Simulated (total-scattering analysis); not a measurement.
# Liquid Ni: a peak for each shell of neighbours

Liquid Ni at 2050 K, in a periodic box of 900 atoms; classical molecular dynamics, EAM universal-3 functions (Foiles, Baskes and Daw, Phys. Rev. B 33, 7983 (1986)). The density is 7.32 g/cm³. All curves are averages over 8.4 ps. How it was made: 900 atoms placed at random at 7.86 g/cm³, melted at 2330 K for 8 ps, cooled at 200 K/ps.

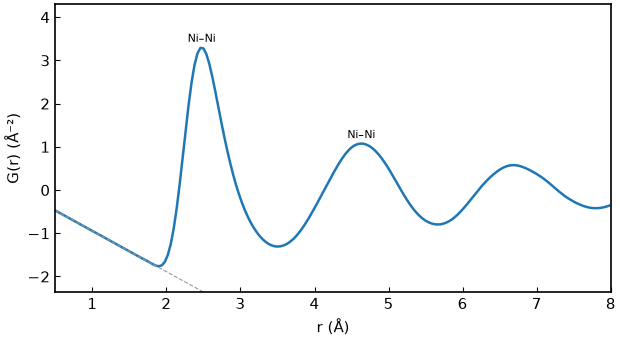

The first peak marks the nearest neighbours, whose g(r) is highest at 2.45 Å; up to the first minimum of g(r), at 3.46 Å, there are 12.6 of them. g(r) is still 0.6 there, so the count depends on where the shell is taken to end. Further peaks are lower, because the order fades with distance. The dashed line is −4πρ₀r, with 0.0751 atoms per Å³; G(r) runs along it at small r, where there are no pairs. The curve includes the broadening of a measurement up to Q = 18 Å⁻¹ with a Lorch window.

Values given without a source come from calculations.

Run time: 12 s on 1 thread of Arm Neoverse V1, shared host (LAMMPS, dynamics of 12297 steps in all, Ni, 900 atoms).
